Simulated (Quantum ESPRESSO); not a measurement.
# Collinear magnetic orders of LiVS2 with Quantum ESPRESSO, part 2 of 2

A self-consistent run ends on one state, which hangs on the start. Several orders of LiVS2 are started in Quantum ESPRESSO and their energies compared.

Quantum ESPRESSO 7.5; PBEsol; plane waves with GBRV 1.5 PBEsol potentials, no spin-orbit coupling.

So far, absolute magnetization (μB): step 2 (run 1, typed as ferro +) 1.65.

## 3. Run 2 (antiferro q=(0,1/2,0) +−)

This order needs a doubled cell of 8 atoms. The wavevector q is in fractions of the reciprocal vectors of the crystal's primitive cell, as the cells of these inputs are built from it; moments change sign between cells as cos(2π q·R).

Input file pw.py:

```python
from ase import Atoms
from ase.calculators.espresso import Espresso, EspressoProfile

atoms = Atoms(['Li', 'Li', 'V', 'V', 'S', 'S', 'S', 'S'],
    cell=[[3.3803, 0.0, 0.0],
         [-3.3803, 5.85485134, 0.0],
         [0.0, 0.0, 6.1381]],
    scaled_positions=[[0.0, 0.0, 0.5],
         [0.0, 0.5, 0.5],
         [0.0, 0.0, 0.0],
         [0.0, 0.5, 0.0],
         [0.33333333, 0.33333333, 0.235],
         [0.33333333, 0.83333333, 0.235],
         [0.66666667, 0.16666667, 0.765],
         [0.66666667, 0.66666667, 0.765]],
    pbc=True,
    magmoms=[0.0, 0.0, 2.0, -2.0, 0.0, 0.0, 0.0, 0.0])
input_data = {
    'control': {'calculation': 'scf', 'prefix': 'pwscf', 'outdir': './tmp', 'disk_io': 'nowf'},
    'system': {'ecutwfc': 40.0, 'ecutrho': 280.0, 'nbnd': 39, 'occupations': 'smearing', 'smearing': 'fd', 'degauss': 0.00367493, 'nspin': 2},
    'electrons': {'conv_thr': 1.6e-08, 'electron_maxstep': 150, 'mixing_beta': 0.3},
}
atoms.calc = Espresso(
    profile=EspressoProfile(command='mpirun -n 2 pw.x -nk 2', pseudo_dir='pseudo'),
    pseudopotentials={'V': 'v_pbesol_v1.4.uspp.F.UPF', 'S': 's_pbesol_v1.4.uspp.F.UPF', 'Li': 'li_pbesol_v1.4.uspp.F.UPF'},
    input_data=input_data,
    kpts=(8, 4, 4),
    koffset=(0, 0, 0))
energy = atoms.get_potential_energy(force_consistent=True)
print(f'free energy: {energy:.6f} eV')
print('site moments (muB):', atoms.get_magnetic_moments().round(3))
```

Input file espresso.pwi:

```
&CONTROL
   calculation      = 'scf'
   outdir           = './tmp'
   prefix           = 'pwscf'
   disk_io          = 'nowf'
   pseudo_dir       = 'pseudo'
/
&SYSTEM
   nbnd             = 39
   ecutwfc          = 40.0
   ecutrho          = 280.0
   occupations      = 'smearing'
   degauss          = 0.00367493
   smearing         = 'fd'
   nspin            = 2
   starting_magnetization(1) = 0.0
   starting_magnetization(2) = 2.0
   starting_magnetization(3) = -2.0
   starting_magnetization(4) = 0.0
   ntyp             = 4
   nat              = 8
   ibrav            = 0
/
&ELECTRONS
   electron_maxstep = 150
   conv_thr         = 1.6e-08
   mixing_beta      = 0.3
/
&IONS
/
&CELL
/
&FCP
/
&RISM
/
ATOMIC_SPECIES
Li  6.94 li_pbesol_v1.4.uspp.F.UPF
V  50.9415 v_pbesol_v1.4.uspp.F.UPF
V1 50.9415 v_pbesol_v1.4.uspp.F.UPF
S  32.06 s_pbesol_v1.4.uspp.F.UPF

K_POINTS automatic
8 4 4  0 0 0

CELL_PARAMETERS angstrom
3.38030000000000 0.00000000000000 0.00000000000000
-3.38030000000000 5.85485134000000 0.00000000000000
0.00000000000000 0.00000000000000 6.13810000000000

ATOMIC_POSITIONS angstrom
Li  0.0000000000 0.0000000000 3.0690500000  
Li  -1.6901500000 2.9274256700 3.0690500000  
V  0.0000000000 0.0000000000 0.0000000000  
V1 -1.6901500000 2.9274256700 0.0000000000  
S  -0.0000000000 1.9516170938 1.4424535000  
S  -1.6901500000 4.8790427638 1.4424535000  
S  1.6901500000 0.9758085762 4.6956465000  
S  0.0000000000 3.9032342462 4.6956465000
```

Command:

```
$ OMP_NUM_THREADS=1 python3 pw.py > pw.log
```

The program printed:

```text
[banner, memory and clock lines left out]
free energy: -5652.182376 eV
site moments (muB): [-1.000e-03  1.000e-03  1.313e+00 -1.313e+00  3.000e-03 -3.000e-03
 -3.000e-03  3.000e-03]

--- espresso.pwo ---
Program PWSCF v.7.5 starts

Warning: card &CELL ignored
Warning: card &FCP ignored
Warning: card &RISM ignored

     Message from routine setup:
     using ibrav=0 with symmetry is DISCOURAGED, use correct ibrav instead

     bravais-lattice index     =            0
     lattice parameter (alat)  =       6.3878  a.u.
     unit-cell volume          =     819.7882 (a.u.)^3
     number of atoms/cell      =            8
     number of atomic types    =            4
     number of electrons       =        56.00
     number of Kohn-Sham states=           39
     kinetic-energy cutoff     =      40.0000  Ry
     charge density cutoff     =     280.0000  Ry
     scf convergence threshold =      1.6E-08
     mixing beta               =       0.3000
     number of iterations used =            8  plain     mixing
     Exchange-correlation= SLA  PW   PSX  PSC
                           (   1   4  10   8   0   0   0)

     celldm(1)=   6.387841  celldm(2)=   0.000000  celldm(3)=   0.000000
     celldm(4)=   0.000000  celldm(5)=   0.000000  celldm(6)=   0.000000

     crystal axes: (cart. coord. in units of alat)
               a(1) = (   1.000000   0.000000   0.000000 )
               a(2) = (  -1.000000   1.732051   0.000000 )
               a(3) = (   0.000000   0.000000   1.815845 )

     reciprocal axes: (cart. coord. in units 2 pi/alat)
               b(1) = (  1.000000  0.577350 -0.000000 )
               b(2) = (  0.000000  0.577350  0.000000 )
               b(3) = (  0.000000 -0.000000  0.550708 )

     PseudoPot. # 1 for Li read from file:
     li_pbesol_v1.4.uspp.F.UPF
     Pseudo is Ultrasoft, Zval =  3.0

     PseudoPot. # 2 for V  read from file:
     v_pbesol_v1.4.uspp.F.UPF
     Pseudo is Ultrasoft + core correction, Zval = 13.0

     PseudoPot. # 3 for V  read from file:
     v_pbesol_v1.4.uspp.F.UPF
     Pseudo is Ultrasoft + core correction, Zval = 13.0

     PseudoPot. # 4 for S  read from file:
     s_pbesol_v1.4.uspp.F.UPF
     Pseudo is Ultrasoft + core correction, Zval =  6.0

     atomic species   valence    mass     pseudopotential
     Li                3.00     6.94000     Li( 1.00)
     V                13.00    50.94150     V ( 1.00)
     V1               13.00    50.94150     V ( 1.00)
     S                 6.00    32.06000     S ( 1.00)

     Starting magnetic structure
     atomic species   magnetization
     Li              0.000
     V               0.154
     V1             -0.154
     S               0.000

      4 Sym. Ops., with inversion, found

   Cartesian axes

     site n.     atom                  positions (alat units)
         1        Li     tau(   1) = (   0.0000000   0.0000000   0.9079224  )
         2        Li     tau(   2) = (  -0.5000000   0.8660254   0.9079224  )
         3        V      tau(   3) = (   0.0000000   0.0000000   0.0000000  )
         4        V1     tau(   4) = (  -0.5000000   0.8660254   0.0000000  )
         5        S      tau(   5) = (  -0.0000000   0.5773503   0.4267235  )
         6        S      tau(   6) = (  -0.5000000   1.4433757   0.4267235  )
         7        S      tau(   7) = (   0.5000000   0.2886751   1.3891212  )
         8        S      tau(   8) = (   0.0000000   1.1547005   1.3891212  )

     number of k points=    46  Fermi-Dirac smearing, width (Ry)=  0.0037
                       cart. coord. in units 2pi/alat
        k(    1) = (   0.0000000   0.0000000   0.0000000), wk =   0.0078125
        k(    2) = (   0.0000000   0.0000000   0.1376770), wk =   0.0156250
        k(    3) = (   0.0000000   0.0000000  -0.2753539), wk =   0.0078125
        k(    4) = (   0.0000000   0.1443376   0.0000000), wk =   0.0156250
        k(    5) = (   0.0000000   0.1443376   0.1376770), wk =   0.0156250
        [... 41 further k-points ...]

     Dense  grid:    64773 G-vectors     FFT dimensions: (  36,  72,  64)

     Smooth grid:    28039 G-vectors     FFT dimensions: (  25,  54,  48)

     Check: negative core charge=   -0.000001
     Generating pointlists ...
     new r_m :   0.3100 (alat units)  1.9804 (a.u.) for type    1
     new r_m :   0.2961 (alat units)  1.8917 (a.u.) for type    2
     new r_m :   0.2961 (alat units)  1.8917 (a.u.) for type    3
     new r_m :   0.2961 (alat units)  1.8917 (a.u.) for type    4

     Initial potential from superposition of free atoms

     starting charge      55.0960, renormalised to      56.0000

     negative rho (up, down):  9.716E-04 9.716E-04
     Starting wfcs are   46 randomized atomic wfcs

     Self-consistent Calculation

     iteration #  1     ecut=    40.00 Ry     beta= 0.30
     Davidson diagonalization with overlap
     ethr =  1.00E-02,  avg # of iterations =  4.4

     negative rho (up, down):  1.201E-03 1.201E-03

     total energy              =    -414.45713188 Ry
     estimated scf accuracy    <       3.09990080 Ry

     total magnetization       =     0.00 Bohr mag/cell
     absolute magnetization    =     2.12 Bohr mag/cell

     iteration #  2     ecut=    40.00 Ry     beta= 0.30
     Davidson diagonalization with overlap
     ethr =  5.54E-03,  avg # of iterations =  2.3

     negative rho (up, down):  1.036E-03 1.037E-03

     total energy              =    -414.56700421 Ry
     estimated scf accuracy    <       6.30325710 Ry

     total magnetization       =     0.00 Bohr mag/cell
     absolute magnetization    =     3.99 Bohr mag/cell

     [... further iterations left out ...]

     iteration # 15     ecut=    40.00 Ry     beta= 0.30
     Davidson diagonalization with overlap
     ethr =  9.83E-10,  avg # of iterations =  2.3

     negative rho (up, down):  1.103E-03 1.103E-03

     total energy              =    -415.42777862 Ry
     estimated scf accuracy    <       0.00000012 Ry

     total magnetization       =    -0.00 Bohr mag/cell
     absolute magnetization    =     3.34 Bohr mag/cell

     iteration # 16     ecut=    40.00 Ry     beta= 0.30
     Davidson diagonalization with overlap
     ethr =  2.09E-10,  avg # of iterations =  2.0

     negative rho (up, down):  1.103E-03 1.103E-03

     Magnetic moment per site  (integrated on atomic sphere of radius R)
     atom   1 (R=0.310)  charge=  2.3778  magn= -0.0013
     atom   2 (R=0.310)  charge=  2.3778  magn=  0.0013
     atom   3 (R=0.296)  charge= 10.7999  magn=  1.3131
     atom   4 (R=0.296)  charge= 10.7999  magn= -1.3130
     atom   5 (R=0.296)  charge=  4.2056  magn=  0.0029
     atom   6 (R=0.296)  charge=  4.2056  magn= -0.0029
     atom   7 (R=0.296)  charge=  4.2056  magn= -0.0029
     atom   8 (R=0.296)  charge=  4.2056  magn=  0.0029

     End of self-consistent calculation

     [... lines left out ...]
     the Fermi energy is     8.8976 ev

!    total energy              =    -415.42777864 Ry
     estimated scf accuracy    <          7.6E-09 Ry
     smearing contrib. (-TS)   =      -0.00332589 Ry
     internal energy E=F+TS    =    -415.42445275 Ry

     The total energy is F=E-TS. E is the sum of the following terms:
     one-electron contribution =    -211.27843555 Ry
     hartree contribution      =     123.26683940 Ry
     xc contribution           =     -79.24056016 Ry
     ewald contribution        =    -248.17229644 Ry

     total magnetization       =     0.00 Bohr mag/cell
     absolute magnetization    =     3.35 Bohr mag/cell

     convergence has been achieved in  16 iterations
```

The job ended after 2.8 min (2 MPI ranks of Arm Neoverse V2, shared host; peak memory 0.71 GiB; 5.5 min of CPU time).

Spin moment in the atom's sphere by atom:

| atom | spin moment in the atom's sphere (μB) |
| --- | --- |
| Li1 | 0.00 |
| Li2 | 0.00 |
| V3 | 1.31 |
| V4 | -1.31 |
| S5 | 0.00 |
| S6 | 0.00 |
| S7 | 0.00 |
| S8 | 0.00 |

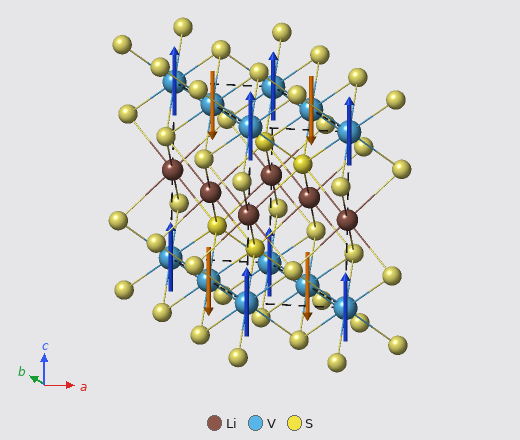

Spin moment in the atom's sphere as arrows, the longest 1.31 μB. Up and down stand for the sign. Arrows give size and sign along the axis of quantisation, drawn up and down the page. The two directions have two colours. Some periodic images of atoms are drawn too.

Read from the output:

```
smearing term TS       : 0.04525 eV
magnetization          : 0 μB
absolute magnetization : 3.345 μB
final state            : antiferromagnetic
```

## 4. Start 3: antiferro q=(0,0,1/2) +−

This order needs a doubled cell of 8 atoms.

Changes to pw.py since step 3:

```diff
@@ -5,12 +5,12 @@
     cell=[[3.3803, 0.0, 0.0],
-         [-3.3803, 5.85485134, 0.0],
-         [0.0, 0.0, 6.1381]],
-    scaled_positions=[[0.0, 0.0, 0.5],
-         [0.0, 0.5, 0.5],
+         [-1.69015, 2.92742567, 0.0],
+         [0.0, 0.0, 12.2762]],
+    scaled_positions=[[0.0, 0.0, 0.25],
+         [0.0, 0.0, 0.75],
          [0.0, 0.0, 0.0],
-         [0.0, 0.5, 0.0],
-         [0.33333333, 0.33333333, 0.235],
-         [0.33333333, 0.83333333, 0.235],
-         [0.66666667, 0.16666667, 0.765],
-         [0.66666667, 0.66666667, 0.765]],
+         [0.0, 0.0, 0.5],
+         [0.33333333, 0.66666667, 0.1175],
+         [0.33333333, 0.66666667, 0.6175],
+         [0.66666667, 0.33333333, 0.3825],
+         [0.66666667, 0.33333333, 0.8825]],
     pbc=True,
@@ -26,3 +26,3 @@
     input_data=input_data,
-    kpts=(8, 4, 4),
+    kpts=(8, 8, 2),
     koffset=(0, 0, 0))
```

Command:

```
$ OMP_NUM_THREADS=1 python3 pw.py > pw.log
```

The program printed:

```text
     [... lines left out ...]
free energy: -5651.955535 eV
site moments (muB): [ 0.     0.     1.28  -1.28  -0.002  0.002  0.002 -0.002]
--- espresso.pwo ---
Program PWSCF v.7.5 starts
     [... lines left out ...]
     number of atoms/cell      =            8
     [... lines left out ...]
     number of electrons       =        56.00
     number of Kohn-Sham states=           39
     kinetic-energy cutoff     =      40.0000  Ry
     charge density cutoff     =     280.0000  Ry
     scf convergence threshold =      1.6E-08
     [... lines left out ...]
     12 Sym. Ops., with inversion, found
     [... lines left out ...]
     number of k points=    20  Fermi-Dirac smearing, width (Ry)=  0.0037
     [... lines left out ...]
     iteration # 27     ecut=    40.00 Ry     beta= 0.30
     [... lines left out ...]
     Magnetic moment per site  (integrated on atomic sphere of radius R)
     atom   1 (R=0.310)  charge=  2.3784  magn=  0.0000
     atom   2 (R=0.310)  charge=  2.3784  magn=  0.0000
     atom   3 (R=0.296)  charge= 10.7973  magn=  1.2795
     atom   4 (R=0.296)  charge= 10.7979  magn= -1.2797
     atom   5 (R=0.296)  charge=  4.2089  magn= -0.0020
     atom   6 (R=0.296)  charge=  4.2085  magn=  0.0020
     atom   7 (R=0.296)  charge=  4.2085  magn=  0.0020
     atom   8 (R=0.296)  charge=  4.2089  magn= -0.0020
     [... lines left out ...]
     the Fermi energy is     9.0170 ev
!    total energy              =    -415.41110607 Ry
     estimated scf accuracy    <          4.0E-09 Ry
     smearing contrib. (-TS)   =      -0.00502446 Ry
     [... lines left out ...]
     total magnetization       =    -0.00 Bohr mag/cell
     absolute magnetization    =     3.25 Bohr mag/cell
     convergence has been achieved in  27 iterations
```

Elapsed: 1.9 min, on 2 MPI ranks; peak memory 0.6 GiB.

Spin moment in the atom's sphere by atom:

```csv
atom,spin moment in the atom's sphere (μB)
Li1,0.00
Li2,0.00
V3,1.28
V4,-1.28
S5,0.00
S6,0.00
S7,0.00
S8,0.00
```

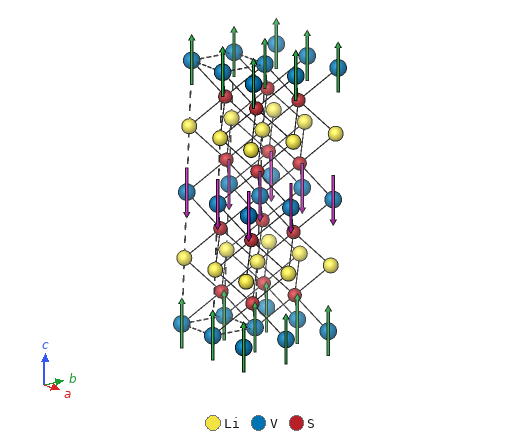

Spin moment in the atom's sphere as arrows, the longest 1.28 μB. Up and down stand for the sign. Arrows give size and sign along the axis of quantisation, drawn up and down the page. The two directions have two colours. Bonds to atoms that aren't drawn are left out. 2×2×1 cells are drawn. Some periodic images of atoms are drawn too.

Read from the output:

| Item | Value |
| --- | --- |
| smearing term TS | 0.06836 eV |
| magnetization | 0 μB |
| absolute magnetization | 3.25 μB |
| final state | antiferromagnetic |

## 5. Start 4: antiferro q=(0,1/2,1/2) +−

The cell is doubled to 8 atoms to hold this order.

Changes to pw.py since step 4:

```diff
@@ -5,12 +5,12 @@
     cell=[[3.3803, 0.0, 0.0],
-         [-1.69015, 2.92742567, 0.0],
-         [0.0, 0.0, 12.2762]],
-    scaled_positions=[[0.0, 0.0, 0.25],
-         [0.0, 0.0, 0.75],
+         [-3.3803, 5.85485134, 0.0],
+         [-1.69015, 2.92742567, 6.1381]],
+    scaled_positions=[[0.0, 0.75, 0.5],
+         [0.0, 0.25, 0.5],
          [0.0, 0.0, 0.0],
-         [0.0, 0.0, 0.5],
-         [0.33333333, 0.66666667, 0.1175],
-         [0.33333333, 0.66666667, 0.6175],
-         [0.66666667, 0.33333333, 0.3825],
-         [0.66666667, 0.33333333, 0.8825]],
+         [0.0, 0.5, 0.0],
+         [0.33333333, 0.21583333, 0.235],
+         [0.33333333, 0.71583333, 0.235],
+         [0.66666667, 0.78416667, 0.765],
+         [0.66666667, 0.28416667, 0.765]],
     pbc=True,
@@ -26,3 +26,3 @@
     input_data=input_data,
-    kpts=(8, 8, 2),
+    kpts=(8, 4, 4),
     koffset=(0, 0, 0))
```

Command:

```
$ OMP_NUM_THREADS=1 python3 pw.py > pw.log
```

The program printed:

```text
     [... lines left out ...]
free energy: -5652.175119 eV
site moments (muB): [-0.    -0.     1.299 -1.299  0.002 -0.002  0.002 -0.002]
--- espresso.pwo ---
Program PWSCF v.7.5 starts
     [... lines left out ...]
     number of atoms/cell      =            8
     [... lines left out ...]
     number of electrons       =        56.00
     number of Kohn-Sham states=           39
     kinetic-energy cutoff     =      40.0000  Ry
     charge density cutoff     =     280.0000  Ry
     scf convergence threshold =      1.6E-08
     [... lines left out ...]
      4 Sym. Ops., with inversion, found
     [... lines left out ...]
     number of k points=    56  Fermi-Dirac smearing, width (Ry)=  0.0037
     [... lines left out ...]
     iteration # 17     ecut=    40.00 Ry     beta= 0.30
     [... lines left out ...]
     Magnetic moment per site  (integrated on atomic sphere of radius R)
     atom   1 (R=0.310)  charge=  2.3780  magn= -0.0000
     atom   2 (R=0.310)  charge=  2.3780  magn= -0.0000
     atom   3 (R=0.296)  charge= 10.7990  magn=  1.2988
     atom   4 (R=0.296)  charge= 10.7990  magn= -1.2988
     atom   5 (R=0.296)  charge=  4.2052  magn=  0.0017
     atom   6 (R=0.296)  charge=  4.2052  magn= -0.0017
     atom   7 (R=0.296)  charge=  4.2052  magn=  0.0017
     atom   8 (R=0.296)  charge=  4.2052  magn= -0.0017
     [... lines left out ...]
     the Fermi energy is     8.8897 ev
!    total energy              =    -415.42724521 Ry
     estimated scf accuracy    <          1.0E-08 Ry
     smearing contrib. (-TS)   =      -0.00345636 Ry
     [... lines left out ...]
     total magnetization       =     0.00 Bohr mag/cell
     absolute magnetization    =     3.31 Bohr mag/cell
     convergence has been achieved in  17 iterations
```

Elapsed: 4 min, on 2 MPI ranks; peak memory 0.76 GiB.

This step gave:

```
smearing term TS       : 0.04703 eV
magnetization          : 0 μB
absolute magnetization : 3.306 μB
final state            : antiferromagnetic
largest moment         : 1.299 μB
```

## 6. Run 5 (no spin polarisation)

Input file pw.py:

```python
from ase import Atoms
from ase.calculators.espresso import Espresso, EspressoProfile

atoms = Atoms(['Li', 'V', 'S', 'S'],
    cell=[[3.3803, 0.0, 0.0],
         [-1.69015, 2.92742567, 0.0],
         [0.0, 0.0, 6.1381]],
    scaled_positions=[[0.0, 0.0, 0.5],
         [0.0, 0.0, 0.0],
         [0.33333333, 0.66666667, 0.235],
         [0.66666667, 0.33333333, 0.765]],
    pbc=True)
input_data = {
    'control': {'calculation': 'scf', 'prefix': 'pwscf', 'outdir': './tmp', 'disk_io': 'nowf'},
    'system': {'ecutwfc': 40.0, 'ecutrho': 280.0, 'nbnd': 22, 'occupations': 'smearing', 'smearing': 'fd', 'degauss': 0.00367493},
    'electrons': {'conv_thr': 8e-09, 'electron_maxstep': 150, 'mixing_beta': 0.3},
}
atoms.calc = Espresso(
    profile=EspressoProfile(command='mpirun -n 2 pw.x -nk 2', pseudo_dir='pseudo'),
    pseudopotentials={'V': 'v_pbesol_v1.4.uspp.F.UPF', 'S': 's_pbesol_v1.4.uspp.F.UPF', 'Li': 'li_pbesol_v1.4.uspp.F.UPF'},
    input_data=input_data,
    kpts=(8, 8, 4),
    koffset=(0, 0, 0))
energy = atoms.get_potential_energy(force_consistent=True)
print(f'free energy: {energy:.6f} eV')
```

Command:

```
$ OMP_NUM_THREADS=1 python3 pw.py > pw.log
```

The program printed:

```text
     [... lines left out ...]
free energy: -2825.992802 eV
--- espresso.pwo ---
Program PWSCF v.7.5 starts
     [... lines left out ...]
     number of atoms/cell      =            4
     [... lines left out ...]
     number of electrons       =        28.00
     number of Kohn-Sham states=           22
     kinetic-energy cutoff     =      40.0000  Ry
     charge density cutoff     =     280.0000  Ry
     scf convergence threshold =      8.0E-09
     [... lines left out ...]
     12 Sym. Ops., with inversion, found
     [... lines left out ...]
     number of k points=    35  Fermi-Dirac smearing, width (Ry)=  0.0037
     [... lines left out ...]
     iteration # 14     ecut=    40.00 Ry     beta= 0.30
     [... lines left out ...]
     the Fermi energy is     9.1033 ev
!    total energy              =    -207.70665806 Ry
     estimated scf accuracy    <          1.1E-09 Ry
     smearing contrib. (-TS)   =      -0.00161610 Ry
     [... lines left out ...]
     convergence has been achieved in  14 iterations
```

Run time: 15 s. Hardware: 2 MPI ranks; peak memory 0.28 GiB.

This step gave:

| Property | Result |
| --- | --- |
| smearing term TS | 0.02199 eV |
| final state | non-magnetic (no spin polarisation) |

## 7. Energies of the orders

An order is kept where moments of 0.15 μB or more survive with the typed signs; meshes match where a doubled cell samples the same k points as the first cell.

Orders:

```csv
start,final state,typed order kept,energy over the lowest (meV a seeded atom),largest site moment (μB),net moment (μB a cell of the first run),mesh matched,CPU time (s)
ferro +,ferromagnetic,yes,111.7,1.293,1.562,yes,65.79
"antiferro q=(0,1/2,0) +-",antiferromagnetic,yes,0,1.313,0,yes,329.6
"antiferro q=(0,0,1/2) +-",antiferromagnetic,yes,113.4,1.28,0,yes,232.3
"antiferro q=(0,1/2,1/2) +-",antiferromagnetic,yes,3.629,1.299,0,no,480.2
no spin polarisation,non-magnetic,-,98.39,0,0,yes,29.08
```

## 8. Results

```yaml
lowest_state_found: antiferromagnetic (from antiferro q=(0,1/2,0) +-)
largest_site_moment: 1.31 μB
next_state_with_moments: antiferromagnetic, 3.63 meV a seeded atom higher
state_without_moments: 98.4 meV a seeded atom higher
```

**Reading.** The k meshes of the cells are not all equivalent, which blurs small differences. Only these 5 starts were compared; other wavevectors, canted and longer-period orders were not. No Hubbard term acts here. In such compounds local and semilocal functionals without one often delocalise the d electrons, and can shrink or lose moments and miss the size, sign and order of the couplings.

[Logs and program files are shortened in this print: banners, set-up blocks, solver, clock and traceback lines can be left out without a mark of their own.]

[Logs are printed without paths, hosts, clocks, repeated set-up lines and the standing remarks that a program may print on its own settings, such as how far it seeks lower states.]

[Hosts, paths, dates, database ids (printed as entryN), source tags and the programs' standing remarks are cut or masked in the printed files.]

[Where a cell is said to come from a database of computed structures, the database is the Materials Project.]
